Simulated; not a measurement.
**Single-point calculation of Sr3Ti2O7**

Sr3Ti2O7 (P1, 12 atoms in the cell), computed with DFT r2SCAN+U, scalar-relativistic, plane waves, PAW, Ueff = 4 eV on Ti d, no spin polarisation.

The structure derives from an entry of the Crystallography Open Database. It belongs to a series of runs on one base structure; here: all O atoms moved 0.2 A in one direction. Figures and captions count atoms from 1; the log counts them from 0 in places.

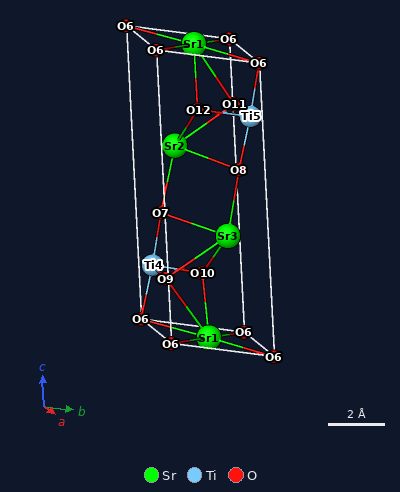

The input geometry (ball-and-stick view of the reduced cell, seen slightly off an axis; atoms are numbered from 1 in the order of the input). An atom can appear more than once, as a periodic image.

**Input**
```yaml
crystal:
  lattice:
    - [-1.9559109084, 1.9559109084, 10.1930236008]
    - [1.9559109084, -1.9559109084, 10.1930236008]
    - [1.9559109084, 1.9559109084, -10.1930236008]
  atoms:
    - { symbol: Sr, position: [0.5250338428, 0.5155783935, 0.0410695881] }
    - { symbol: Sr, position: [0.3401646741, 0.3307092248, 0.0410695881] }
    - { symbol: Sr, position: [0.7099030115, 0.7004475622, 0.0410695881] }
    - { symbol: Ti, position: [0.1225965372, 0.1131410879, 0.0410695881] }
    - { symbol: Ti, position: [0.9274711484, 0.9180156991, 0.0410695881] }
    - { symbol: O, position: [-0.0178813163, -0.0111274239, -0.0293354201] }
    - { symbol: O, position: [0.1759137217, 0.1826676141, -0.0293354201] }
    - { symbol: O, position: [0.7883236457, 0.7950775381, -0.0293354201] }
    - { symbol: O, position: [0.5784226788, 0.0851765712, 0.4706645799] }
    - { symbol: O, position: [0.0784226788, 0.5851765712, 0.4706645799] }
    - { symbol: O, position: [0.3858146886, 0.892568581, 0.4706645799] }
    - { symbol: O, position: [0.8858146886, 0.392568581, 0.4706645799] }
basis:
  ecutwfc: 500
kpoints:
  mp_grid: { grid: [8, 8, 8] }
hamiltonian:
  xc: r2scan
  hubbard: { sites: [{ species: Ti, l: d, u_eff: 4.0 }] }
scf:
  occupations: { method: gaussian, width: 0.05 }
output:
  forces: true
  stress: true
  eigenvalues: true
```

Run as:
```bash
dft run input.yaml --threads 2 --pin off --max-ram 5120MiB --backend cpu --events-out ev --progress --plain --runs-dir out
```

**Output**
```
basis.fft_grid_basis auto: the FFT boxes are laid along the combinations [[1, 0, 1], [0, 1, 1], [0, 0, 1]] of the cell's own vectors, 3.912, 3.912 and 10.562 Å long. The dense box has 30×30×80 points. Along the cell's own vectors, as sized, it would have 80×80×80, 7.11 times as many. basis.fft_grid_basis: typed keeps the cell's own vectors: state it where this run's energies or levels are differenced outside the engine with another run's, or held beside a run that keeps those vectors.
Sr: projections on atomic orbitals take those of the free atom [Ar 3d10] 4s2 4p6 5s2, of charge +0.00 (hamiltonian.pseudopotentials.projection_atoms); the dataset's partial waves leave at most 2.8e-6 of an orbital's norm unspanned inside its sphere
Ti: projections on atomic orbitals take those of the free atom [Ne] 3s2 3p6 3d2 4s2, of charge +0.00 (hamiltonian.pseudopotentials.projection_atoms); the dataset's partial waves leave at most 4.1e-7 of an orbital's norm unspanned inside its sphere
O: projections on atomic orbitals take those of the free atom [He] 2s2 2p4, of charge +0.00 (hamiltonian.pseudopotentials.projection_atoms); the dataset's partial waves leave at most 1.9e-8 of an orbital's norm unspanned inside its sphere
Engine: dft, x86_64-unknown-linux-gnu
Pseudopotentials: kind: paw
Pseudopotential: Sr, paw, valence charge 10, recommended cutoff 500 eV (meta_gga), Sr.paw
Pseudopotential: Ti, paw, valence charge 12, recommended cutoff 500 eV (meta_gga), Ti.paw
Pseudopotential: O, paw, valence charge 6, recommended cutoff 500 eV (meta_gga), O.paw
Functional definition: r2SCAN
  parameter k0 = 0.174
  parameter k1 = 0.065
  parameter a1 = 4.9479
  exchange = r2scan_x(k0 = k0, k1 = k1, a1 = a1)
  correlation = r2scan_c
Crystal: 12 atoms, lattice volume = 155.977 Å³
Basis set: ecut = 500 eV, 3925 PW (Γ), FFT grids on a1+a3, a2+a3, a3, exchange–correlation on 120×120×320 points (64 copies of the dense FFT grid, shifted against one another)
Bands: 60, of which v1, the nominal top of the filled ones, is band 48 counted from 1 (47 counted from 0)
Symmetry: 1 space group operations
Space group: P1 (ITA 1), of the structure as read, at distance tolerance 5.4e-5 Å
k-points: 260 of 512 (time reversal used)
Non-local potential: Sr, projectors of the file, l = 0: 3, l = 1: 2, l = 2: 2
Non-local potential: Ti, projectors of the file, l = 0: 3, l = 1: 2, l = 2: 3, l = 3: 1
Non-local potential: O, projectors of the file, l = 0: 2, l = 1: 2, l = 2: 1
PAW form: soft (Blöchl's): semilocal exchange-correlation on the pseudo side does not see the compensation charge
PAW frozen core: Sr, regenerated for the run's functional (the file was generated under x = pbe(κ = 0.804, μ = 0.2195149727645171), c = pbe(β = 0.06672455060314922))
PAW frozen core: Ti, regenerated for the run's functional (the file was generated under x = pbe(κ = 0.804, μ = 0.2195149727645171), c = pbe(β = 0.06672455060314922))
PAW frozen core: O, regenerated for the run's functional (the file was generated under x = pbe(κ = 0.804, μ = 0.2195149727645171), c = pbe(β = 0.06672455060314922))
PAW one-centre angular grid: Sr, 302 points (default); XC on 160 Gauss nodes
PAW one-centre angular grid: Ti, 590 points (default); XC on 160 Gauss nodes
PAW one-centre angular grid: O, 302 points (default); XC on 160 Gauss nodes
Initial density: superposition of atomic densities (chi_scale 0.1, normalization cell, long waves of neutral atoms under a Hubbard term (reshape's long-wave potential 0.81 eV rms, cloud 2.61 Å wide))
Initial wavefunctions: pseudopotential atomic-orbital guess
Functional: x = r2scan, c = r2scan; τ floored in thin density (d = 2e-4 eV/Å³)
SCF iter   1: F=—  HF=-19669.926432 eV  |F-HF|=—  |Δ(HF+E_count)|=         —  Δρ=6.49e-2  dr2=8.09e0  dr2_τ=9.49e-1  ethr=3.10e-3  ⟨swp⟩=11.3  Hψ=85003  notcnv=0
preconditioner: auto → Resta (q_TF=auto, 2.516 Å⁻¹)  ε∞=4.0  [insulator: Δε(μ)=4.412 eV  Ē_g=14.823 eV  σ=0.050 eV  W_gap=1.00  n_scr=44 (ndim 8)  ℏωp=25.6 eV  f_vac=0.000  D(μ)=0.00/eV (n_scr^D=0)  ε∞_Penn≈4.0]
SCF iter   2: F=—  HF=-19669.545636 eV  |F-HF|=—  |Δ(HF+E_count)|=   3.81e-1  Δρ=3.37e-2  dr2=1.35e0  dr2_τ=1.89e-1  ethr=3.10e-3  ⟨swp⟩=3.9  Hψ=34311  notcnv=0  defer=1554
SCF iter   3: F=—  HF=-19669.661041 eV  |F-HF|=—  |Δ(HF+E_count)|=   1.15e-1  Δρ=1.39e-2  dr2=3.05e-1  dr2_τ=3.05e-2  ethr=1.40e-3  ⟨swp⟩=2.4  Hψ=22605  notcnv=0  defer=1554
SCF iter   4: F=—  HF=-19669.701233 eV  |F-HF|=—  |Δ(HF+E_count)|=   4.02e-2  Δρ=5.83e-3  dr2=4.11e-2  dr2_τ=6.24e-3  ethr=3.18e-4  ⟨swp⟩=3.0  Hψ=29521  notcnv=0  defer=1508
SCF iter   5: F=—  HF=-19669.705213 eV  |F-HF|=—  |Δ(HF+E_count)|=   3.98e-3  Δρ=1.67e-3  dr2=4.34e-3  dr2_τ=4.20e-4  ethr=4.28e-5  ⟨swp⟩=2.1  Hψ=21612  notcnv=0  defer=1486
SCF iter   6: F=—  HF=-19669.705778 eV  |F-HF|=—  |Δ(HF+E_count)|=   5.65e-4  Δρ=9.70e-4  dr2=1.30e-3  dr2_τ=1.72e-4  ethr=4.52e-6  ⟨swp⟩=2.0  Hψ=23973  notcnv=0  defer=1480
SCF iter   7: F=—  HF=-19669.705579 eV  |F-HF|=—  |Δ(HF+E_count)|=   1.99e-4  Δρ=1.97e-4  dr2=6.01e-5  dr2_τ=7.10e-6  ethr=1.35e-6  ⟨swp⟩=2.0  Hψ=22716  notcnv=0  defer=1480
SCF iter   8: F=—  HF=-19669.705502 eV  |F-HF|=—  |Δ(HF+E_count)|=   7.71e-5  Δρ=7.11e-5  dr2=7.26e-6  dr2_τ=8.68e-7  ethr=6.26e-8  ⟨swp⟩=2.1  Hψ=23433  notcnv=0  defer=1480
SCF iter   9: F=—  HF=-19669.705503 eV  |F-HF|=—  |Δ(HF+E_count)|=   1.33e-6  Δρ=4.09e-5  dr2=2.38e-6  dr2_τ=3.25e-7  ethr=7.57e-9  ⟨swp⟩=2.0  Hψ=22942  notcnv=0  defer=1480
SCF iter  10: F=-19669.705503 eV  HF=-19669.705503 eV  |F-HF|=2.70e-8  |Δ(HF+E_count)|=   3.93e-7  Δρ=7.97e-6  dr2=7.16e-8  dr2_τ=1.08e-8  ethr=1.04e-10  ⟨swp⟩=17.8  Hψ=100219  notcnv=0
SCF 1 converged in 10 iterations: F = -19669.705503 eV  dr2 = 7.16e-8
  greatest PAW one-centre occupation: 1.000 electrons in one spin orbital (limit 2), on the Ti atom at site 3 (counted from 0), in its partial waves of l = 0
```

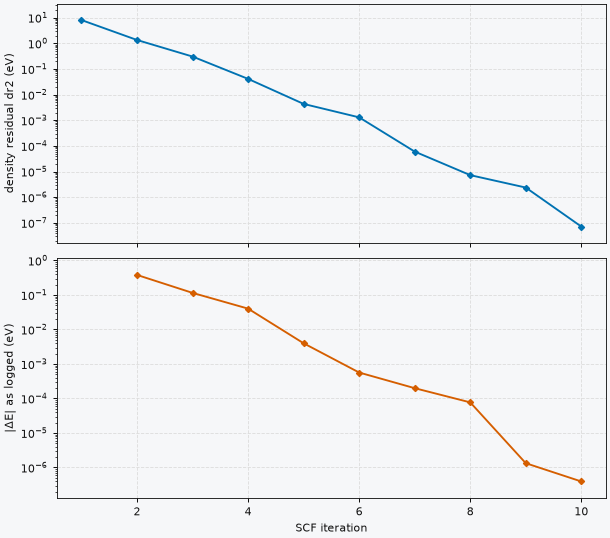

Convergence of the self-consistent field: density residual dr2 and size of the energy change against the SCF iteration. The residual falls at every step.

```
SCF converged after 10 iterations
Free energy (F): -19669.705503 eV
Harris-Foulkes:  -19669.705503 eV  (|F-HF|=2.70e-8)
Internal energy: -19669.705503 eV  (E = F + TS)
E sigma→0 (E₀):  -19669.705503 eV
Fermi energy:    10.827705 eV
--- Per-component energies (eV) ---
  E_band       = -589.175012
  E_kinetic    = 2530.956361
  E_local      = -6461.647867  (includes V_loc(G=0)·N_el)
  E_nonlocal   = 936.267752
  E_hartree    = 2297.680359
  E_xc         = -1203.588647
  E_vxc        = -1557.021319  (∫ρ·V_xc dr)
  E_hubbard    = 6.665410  (on-site DFT+U / exact-exchange correction)
  E_vhub       = 4.635452  (the Hubbard potential's part of the band-sum identity)
  E_paw        = -11373.642363  (= ΣΔE_a)
  E_vpaw       = -732.558956  (= ΣTr[D̂ρ^β])
  E_aug_tail   = 0.007460  (compensation charges beyond the density's cutoff)
  E_vtau       = 94.828409  (kinetic-family band-sum trace: ∫τ·v_τ [+ j·A + Jᵃ·Aᵃ] dr)
  E_ewald      = -6401.235358
  E_core_change = -1.168610  (= ΣΔE_core)
  E_smearing   = -0.000000  (= −TS)
  E_closure    = -0.000000  (closes the sum)
  Σ components = -19669.705503   (vs F -19669.705503, Δ=0.00e0)
--- Forces (eV/Å), atoms counted from 1 ---
  atom   1  Sr    -0.09333927    -0.10560025     0.02450907
  atom   2  Sr    -0.16071934    -0.23486156    -0.18993186
  atom   3  Sr    -0.16741236    -0.24613466     0.22389234
  atom   4  Ti    -0.57479257    -1.28974291     0.04425872
  atom   5  Ti    -0.57406786    -1.28863998     0.08725491
  atom   6  O      0.07634622     0.11461934    -0.04252221
  atom   7  O      0.11169007     0.16698026    -0.05231165
  atom   8  O      0.11410393     0.17118527     0.00031511
  atom   9  O      0.09774672     1.13569624    -0.05908727
  atom  10  O      0.53788098     0.22288540    -0.07431953
  atom  11  O      0.09532262     1.13460200     0.01520674
  atom  12  O      0.53718888     0.21900377     0.02267872
  max |Σ_I F_I| component: 5.69e-5 eV/Å
--- Stress (GPa, compression-positive) ---
        2.402617       0.473492      -0.016292
        0.473491       5.315715      -0.024271
       -0.016292      -0.024271       0.643295
  P = ⅓ Tr σ = 2.7872 GPa (27.872 kbar)
--- Band table (eV; the first three rows and the last of 260) ---
  k-point 0: bands = ["-50.3339", "-50.3078", "-25.5900", "-25.5645", "-25.5232", "-25.4976", "-25.4509", "-25.4073", "-24.6347", "-24.5450", "-24.4854", "-9.6028", "-9.4442", "-8.4513", "-8.4199", "-8.0806", "-7.7452", "-7.6659", "-5.9851", "-5.9782", "-5.9691", "-5.9497", "-5.8701", "-5.8436", "-5.8305", "-5.5439", "-5.4089", "5.5075", "6.0421", "6.0723", "6.1011", "6.1492", "6.3874", "6.5262", "6.9185", "7.0555", "7.2592", "7.4433", "7.5042", "7.5520", "7.6109", "7.7839", "7.8664", "8.1251", "8.1526", "8.5006", "8.5843", "8.5899", "12.6393", "12.6471", "12.6899", "12.7976", "13.3072", "13.5071", "14.1024", "14.1361", "14.2049", "14.5269", "14.7523", "15.3500"]
  k-point 1: bands = ["-50.3336", "-50.3076", "-25.6005", "-25.5750", "-25.5340", "-25.5084", "-25.4473", "-25.4051", "-24.6263", "-24.5361", "-24.4808", "-9.4724", "-9.3517", "-8.4603", "-8.4139", "-8.1322", "-7.8439", "-7.7515", "-5.9869", "-5.9784", "-5.9036", "-5.8723", "-5.8542", "-5.8402", "-5.7562", "-5.5025", "-5.3927", "5.4472", "5.6928", "5.9380", "5.9940", "6.0489", "6.1668", "6.3976", "6.5572", "6.7644", "6.9262", "7.0691", "7.1407", "7.6019", "7.6900", "7.8719", "7.9679", "8.0877", "8.1397", "8.1837", "8.4181", "8.5926", "12.7716", "12.8806", "12.9073", "12.9858", "13.3501", "13.5490", "14.5001", "14.6801", "14.7527", "15.0154", "15.2466", "15.7000"]
  k-point 2: bands = ["-50.3328", "-50.3068", "-25.6246", "-25.5991", "-25.5581", "-25.5324", "-25.4406", "-25.4007", "-24.6094", "-24.5169", "-24.4708", "-9.1345", "-9.1100", "-8.4851", "-8.3987", "-8.1342", "-7.9423", "-7.8166", "-6.0541", "-6.0129", "-5.9904", "-5.8688", "-5.8358", "-5.7921", "-5.6486", "-5.4663", "-5.3553", "5.0988", "5.1662", "5.5572", "5.6173", "5.7148", "5.7439", "5.9248", "6.0113", "6.1193", "6.3126", "6.5166", "6.9623", "7.6343", "7.6834", "7.8070", "7.8848", "8.1154", "8.2086", "8.3297", "8.4750", "8.6636", "13.2167", "13.3400", "13.3945", "13.5284", "13.5463", "13.7588", "14.9846", "15.6566", "15.8855", "16.0380", "16.0618", "16.3148"]
  k-point 259: bands = ["-50.3338", "-50.3078", "-25.5900", "-25.5645", "-25.5232", "-25.4976", "-25.4501", "-25.4082", "-24.6332", "-24.5480", "-24.4838", "-9.5636", "-9.4944", "-8.4523", "-8.4193", "-7.9393", "-7.9070", "-7.6290", "-5.9998", "-5.9746", "-5.9711", "-5.9597", "-5.9255", "-5.8442", "-5.8101", "-5.4535", "-5.4435", "5.4542", "6.0273", "6.0455", "6.0867", "6.1448", "6.2722", "6.6425", "6.9495", "7.2657", "7.2705", "7.4703", "7.5704", "7.5907", "7.6728", "7.7420", "7.8533", "7.9467", "8.2266", "8.4499", "8.4658", "8.5427", "12.6302", "12.6764", "12.7832", "12.8730", "13.1612", "13.3520", "14.0415", "14.1455", "14.3938", "14.6427", "14.6697", "15.3564"]
Occupation matrices written to [file]
```

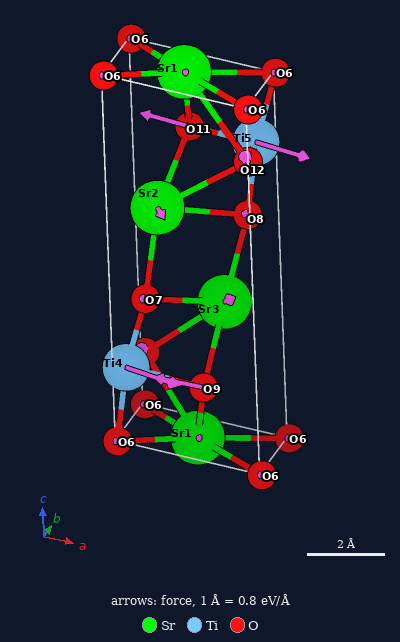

Forces on the atoms as pink arrows (ball-and-stick view of the reduced cell, seen slightly off an axis; atoms are numbered from 1 in the order of the input). The largest act on Ti4, Ti5 (1.41 eV/Å); O9, O11 (1.14 eV/Å); O10 (0.59 eV/Å); O12 (0.58 eV/Å). The geometry is not a stationary point of this energy.

**Summary**

```csv
quantity,value
outcome,converged
space group (tolerance 0.01 Å),P1 (1)
electrons treated,96
free energy,−19669.7055 eV
Fermi energy,10.828 eV
gap on the k-point mesh,3.60 eV
pressure,2.79 GPa
largest force (length of the vector),1.413 eV/Å
hardware,"2 threads of Intel Xeon (Granite Rapids), 32 GiB of memory available, shared host"
wall time,2.1 min (CPU time 4.3 min)
peak memory,3.7 GiB
```
